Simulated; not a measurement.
# H₂SO (triplet): correlated methods under varied settings at distance O1–H3 along a hydrogen transfer = 1.224 Å

Aim: run H₂SO (triplet) at one geometry under a spread of methods, basis sets, frozen cores, active spaces and options, and see what each costs and gives.

Computed with an electronic-structure code, Gaussian basis. Level: the settings change from run to run.

### Step 1. The geometry

The geometry derives from fragments relaxed apart (PBE0/def2-TZVP) and kept rigid, so it is no stationary point. A hydrogen atom is moved between rigid fragments.

4 atoms, charge 0, spin multiplicity 3.

Atoms are counted from 1 here; the program's logs count them from 0.

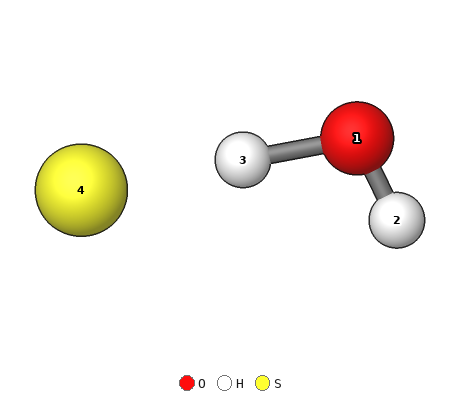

The geometry (oxygen red, hydrogen white, sulfur yellow); atoms are numbered from 1 in the order of the file.

### Step 2. BCCD on ROHF/STO-3G

Contents of in.yaml:

```yaml
crystal:
  periodic: [false, false, false]
  atoms:
    - {symbol: O, position_ang: [-0.982673, -0.231644, 0.000000]}
    - {symbol: H, position_ang: [-1.231982, 0.694932, 0.000000]}
    - {symbol: H, position_ang: [0.241327, -0.231644, 0.000000]}
    - {symbol: S, position_ang: [1.973327, -0.231644, 0.000000]}
basis:
  gaussian: {orbitals: STO-3G}
magnetization: {spin_polarized: false, initial_magnetization: 2}
correlation: {method: bccd, electrons: all, diis_vectors: 12}
accuracy: high
scf: {lower_state_search: off}
```

The run is started by

```sh
$ dft run in.yaml --threads 1 --pin off --events-out ev --progress --plain --max-ram 2393MiB
```

The log of the run, cut to the lines that bear on the results:

```text
Functional definition: HF
  name "HF"
  cite "Fock, Z. Phys. 61, 126 (1930) doi:10.1007/BF01340294"
  parent pbe
[...]
247 factors; integrals over basis functions are off by at most 2.8e-8 eV
[...]
mean field -12736.16298734 eV, -468.0453569033 hartree, gradient 7.2e-9 eV, S^2 2.000000; 0 other end points of the search recorded, 0 dependent functions left out
reference -12736.16298734 eV, -468.0453569033 hartree; 14, 12 occupied and 2, 4 virtual orbitals, 247 factors
second order -1.23550060 eV of doubles, -0.01733645 eV of singles
cycle   1  -1.56241258 eV  change   -3.1e-1 eV  update   4.4e-2
[...]
cycle  28  -1.72102884 eV  change   2.5e-11 eV  update   1.9e-9
Total energy: -12737.88401618 eV, -468.1086035467 hartree
Checks for a lower state left out: stability, starts, cluster_reference, orbital_swaps, neighbouring_geometries, increment
```

Run time: 0.36 s. Hardware: 1 thread of Intel Xeon Platinum 8488C, shared host.

From the report: correlation -1.7210 eV; largest double amplitude 0.07.

### Step 3. HF/cc-pVDZ

Contents of in.yaml:

```yaml
crystal:
  periodic: [false, false, false]
  atoms:
    - {symbol: O, position_ang: [-0.982673, -0.231644, 0.000000]}
    - {symbol: H, position_ang: [-1.231982, 0.694932, 0.000000]}
    - {symbol: H, position_ang: [0.241327, -0.231644, 0.000000]}
    - {symbol: S, position_ang: [1.973327, -0.231644, 0.000000]}
basis:
  gaussian: {orbitals: cc-pVDZ}
magnetization: {spin_polarized: true, initial_magnetization: 2}
hamiltonian: {xc: hf}
accuracy: high
output: {orbitals: {seedname: orbitals}}
```

Same command.

The log of the run, cut to the lines that bear on the results:

```text
Functional definition: HF
  name "HF"
  cite "Fock, Z. Phys. 61, 126 (1930) doi:10.1007/BF01340294"
  parent pbe
[...]
809 factors; integrals over basis functions are off by at most 3.9e-9 eV
[...]
mean field -12883.54191189 eV, -473.4614324835 hartree, gradient 9.5e-9 eV, S^2 2.072919; 5 other end points of the search recorded, 0 dependent functions left out
reference -12883.54191189 eV, -473.4614324835 hartree; 14, 12 occupied and 28, 30 virtual orbitals, 809 factors
Total energy: -12883.54191189 eV, -473.4614324835 hartree
```

Wall time 1.9 s (1 thread of Intel Xeon Platinum 8488C, shared host).

From the report: ⟨S²⟩ of the determinant 2.073 (pure triplet: 2.00).

### Step 4. MRCISD+Q(relaxed)(8,6)/6-31G

Changes to in.yaml since step 3:

```diff
@@ -8,6 +8,4 @@
 basis:
-  gaussian: {orbitals: cc-pVDZ}
-magnetization: {spin_polarized: true, initial_magnetization: 2}
-hamiltonian: {xc: hf}
-accuracy: high
-output: {orbitals: {seedname: orbitals}}
+  gaussian: {orbitals: 6-31G}
+magnetization: {spin_polarized: false, initial_magnetization: 2}
+correlation: {method: fic_mrcisd_q_relaxed, electrons: valence, active_space: {window: {electrons: 8, orbitals: 6}}}
```

The command is unchanged.

The log of the run, cut to the lines that bear on the results:

```text
Functional definition: HF
  name "HF"
  cite "Fock, Z. Phys. 61, 126 (1930) doi:10.1007/BF01340294"
  parent pbe
[...]
279 factors; integrals over basis functions are off by at most 3.3e-4 eV
[...]
mean field -12881.64288041 eV, -473.3916443641 hartree, gradient 1.7e-6 eV, S^2 2.000000; 16 other end points of the search recorded, 0 dependent functions left out
reference -12881.64288041 eV, -473.3916443641 hartree; 14, 12 occupied and 12, 14 virtual orbitals, 279 factors
state -12882.58425744 eV, -473.4262393315 hartree
contracted CI cycle   1: correlation 0.00000000 eV, 0.0000000000 hartree, residual 1.77e1 eV
contracted CI cycle   2: correlation -3.46752199 eV, -0.1274290827 hartree, residual 3.68e0 eV
contracted CI cycle   3: correlation -3.64954373 eV, -0.1341182583 hartree, residual 1.32e0 eV
contracted CI cycle   4: correlation -3.67545221 eV, -0.1350703774 hartree, residual 4.09e-1 eV
contracted CI cycle   5: correlation -3.67833158 eV, -0.1351761923 hartree, residual 1.74e-1 eV
contracted CI cycle   6: correlation -3.67886036 eV, -0.1351956248 hartree, residual 7.03e-2 eV
contracted CI cycle   7: correlation -3.67896733 eV, -0.1351995557 hartree, residual 3.52e-2 eV
contracted CI cycle   8: correlation -3.67899266 eV, -0.1352004864 hartree, residual 1.73e-2 eV
contracted CI cycle   9: correlation -3.67899881 eV, -0.1352007126 hartree, residual 9.43e-3 eV
contracted CI cycle  10: correlation -3.67900057 eV, -0.1352007772 hartree, residual 4.59e-3 eV
contracted CI cycle  11: correlation -3.67900104 eV, -0.1352007946 hartree, residual 2.16e-3 eV
contracted CI cycle  12: correlation -3.67900115 eV, -0.1352007985 hartree, residual 1.17e-3 eV
state -12882.58425744 eV, -473.4262393315 hartree; corrected -12886.45427036 eV, -473.5684596834 hartree
Total energy: -12886.45427036 eV, -473.5684596834 hartree
```

Wall time 2.7 s (1 thread of Intel Xeon Platinum 8488C, shared host).

From the report: 100 determinants; active occupations 2.00, 2.00, 1.94, 1.00, 1.00, 0.06.

### Step 5. CCSDT on UHF/def2-SVP

Contents of in.yaml:

```yaml
crystal:
  periodic: [false, false, false]
  atoms:
    - {symbol: O, position_ang: [-0.982673, -0.231644, 0.000000]}
    - {symbol: H, position_ang: [-1.231982, 0.694932, 0.000000]}
    - {symbol: H, position_ang: [0.241327, -0.231644, 0.000000]}
    - {symbol: S, position_ang: [1.973327, -0.231644, 0.000000]}
basis:
  gaussian: {orbitals: def2-SVP}
magnetization: {spin_polarized: true, initial_magnetization: 2}
correlation: {method: ccsdt, electrons: outside_noble_gas}
```

Launched as before.

The log of the run, cut to the lines that bear on the results:

```text
Functional definition: HF
  name "HF"
  cite "Fock, Z. Phys. 61, 126 (1930) doi:10.1007/BF01340294"
  parent pbe
[...]
670 factors; integrals over basis functions are off by at most 2.3e-7 eV
[...]
mean field -12878.19491527 eV, -473.2649339822 hartree, gradient 8.3e-6 eV, S^2 2.011635; 18 other end points of the search recorded, 0 dependent functions left out
determinant -12878.19491527 eV, -473.2649339822 hartree, with singles and doubles -12887.02661737 eV, -473.5894930481 hartree
determinant -12878.16022540 eV, -473.2636591530 hartree, with singles and doubles -12887.01064315 eV, -473.5889060063 hartree
determinant -12878.13919654 eV, -473.2628863567 hartree, with singles and doubles -12886.98622970 eV, -473.5880088285 hartree
determinant -12878.07874151 eV, -473.2606646752 hartree, with singles and doubles -12887.01608132 eV, -473.5891058554 hartree
[...]
determinant -12878.19491527 eV, -473.2649339822 hartree, with singles and doubles -12887.03003096 eV, -473.5896184952 hartree
determinant -12878.16022540 eV, -473.2636591530 hartree, with singles and doubles -12887.01254311 eV, -473.5889758286 hartree
determinant -12878.13919654 eV, -473.2628863567 hartree, with singles and doubles -12886.98674676 eV, -473.5880278302 hartree
determinant -12878.07874151 eV, -473.2606646752 hartree, with singles and doubles -12887.01555917 eV, -473.5890866665 hartree
6 core orbitals not correlated: weight in the atoms' cores, before any rotation towards them, 1.000 or more for the frozen orbitals, at most 0.000 for the correlated occupied ones
reference -12878.07874151 eV, -473.2606646752 hartree; 8, 6 occupied and 28, 30 virtual orbitals, 670 factors
second order -8.19310803 eV of doubles, -0.00000000 eV of singles
cycle   1  -8.62011655 eV  change   -4.3e-1 eV  update   7.6e-2
[...]
cycle  35  -9.13756093 eV  change   -7.1e-7 eV  update   6.2e-7
Total energy: -12887.21630244 eV, -473.5964638458 hartree
```

It took 21 s on 1 thread of Intel Xeon Platinum 8488C, shared host; peak memory 0.26 GiB.

From the report: ⟨S²⟩ of the determinant 2.024 (pure triplet: 2.00); correlation -9.1376 eV; T1 0.021; largest double amplitude 0.05.

### Step 6. All runs side by side

Where basis and cores are those of an earlier UCCSDT(Q)/cc-pVDZ run (-12892.6974 eV), and the state is the same kind, the miss against it is given.

```csv
level,correlated,functions,energy (eV),from UCCSDT(Q) (meV),time
BCCD on ROHF/STO-3G,all,16,-12737.8840,,0.36 s
HF/cc-pVDZ,,42,-12883.5419,9155.5,1.9 s
"MRCISD+Q(relaxed)(8,6)/6-31G",valence,26,-12886.4543,,2.7 s
CCSDT on UHF/def2-SVP,outside noble gas,42,-12887.2163,,21 s
```

### Step 7. Results

| quantity | value |
| --- | --- |
| runs | 4 |
| quickest | BCCD on ROHF/STO-3G, 0.36 s |
| slowest | CCSDT on UHF/def2-SVP, 21 s |

Total energies in different bases, with other cores or another treatment of relativity can't be set against each other. CCSDT on UHF/def2-SVP took 58 times as long as BCCD on ROHF/STO-3G; the jobs differ in more than the method. Hartree-Fock, CASSCF and CASCI lack dynamic correlation by design, so their misses are mostly that.
